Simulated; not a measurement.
# A wrong correction and its price: V_H(1) in BaH₂

An H vacancy (V_H(1)) in BaH₂ (Pnma), in a supercell of 96 atoms. The total energies were computed with PBEsol. The number in brackets tells inequivalent sites apart, in the order of the run's input. The same total energies are turned into formation energies twice: with the image charges screened by the host's static dielectric constant, and with no image correction.

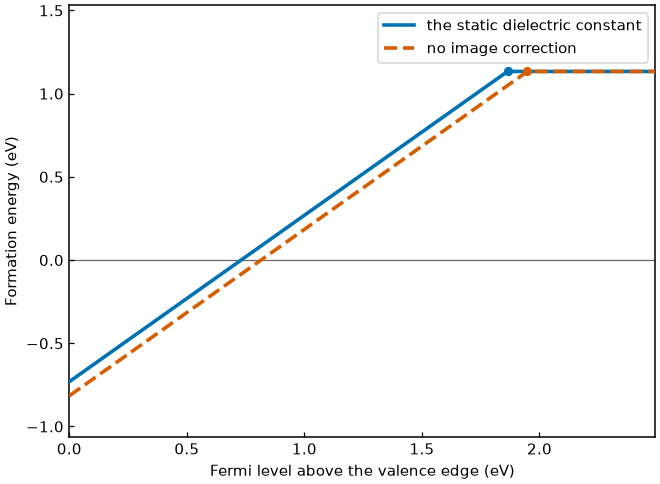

```
charge state  static dielectric constant (eV)  no image correction (eV)  difference (eV)
          +1                            −0.73                     −0.82            −0.08
           0                             1.13                      1.13             0.00
```

A very large dielectric constant was given, which removes the image correction; the state +1 shifts down by 0.08 eV, while the neutral one stays. ε(+1/0) moves from 1.86 to 1.95 eV above the valence edge. Energies are for the Fermi level at the valence edge, with pure elements as references.

Measured cost of this study's runs, whether or not they are used above, all on 4 threads of Arm Neoverse V1, shared host:

| run | level | formula | atoms | charge | k-mesh | cutoff | runs | wall time |
| --- | --- | --- | --- | --- | --- | --- | --- | --- |
| relaxation of atoms | PBEsol | Ba32H63 | 95 | -1 | 1×1×1 | 420 eV | 1 | 2.5 min |
| relaxation of atoms | PBEsol, spin-polarised | Ba32H63 | 95 | 0 | 1×1×1 | 420 eV | 1 | 3.7 min |
| relaxation of atoms | PBEsol | Ba32H63 | 95 | +1 | 1×1×1 | 420 eV | 1 | 2.4 min |
| relaxation of atoms | PBEsol, spin-polarised | Ba32H63 | 95 | -1 | 1×1×1 | 420 eV | 1 | 3.8 min |
| relaxation of atoms | PBEsol | BaH2 | 24 | 0 | 2×1×2 | 420 eV | 1 | 8.2 s |
| SCF and bands | PBEsol | BaH2 | 12 | 0 | 4×7×4 | 420 eV | 2 | 53 to 56 s each |
| SCF, from a saved state | PBEsol | Ba32H63 | 95 | -1 | 2×2×2 | 420 eV | 1 | 3.5 min |
| SCF, from a saved state | PBEsol, spin-polarised | Ba32H63 | 95 | 0 | 2×2×2 | 420 eV | 3 | 8.6 to 8.9 min each |
| SCF and fields at the nuclei, from a saved state | PBEsol, spin-polarised | Ba32H63 | 95 | 0 | 2×2×2 | 420 eV | 1 | 9.2 min |
| SCF, from a saved state | PBEsol | Ba32H63 | 95 | +1 | 2×2×2 | 420 eV | 1 | 3.1 min |
| SCF and fields at the nuclei, from a saved state | PBEsol, spin-polarised | Ba32H63 | 95 | -1 | 2×2×2 | 420 eV | 1 | 11 min |
| SCF | PBEsol | BaH2 | 24 | 0 | 4×2×4 | 420 eV | 1 | 15 s |
| place-levels (post-processing) | PBEsol | Ba32H63 | 95 | 0 | – | – | 1 | 0.64 s |
| place-levels (post-processing) (altered settings) | PBEsol | Ba32H63 | 95 | 0 | – | – | 1 | 0.6 s |

Each time is that of one step. Some steps read the files of earlier runs, which need not all be listed here.
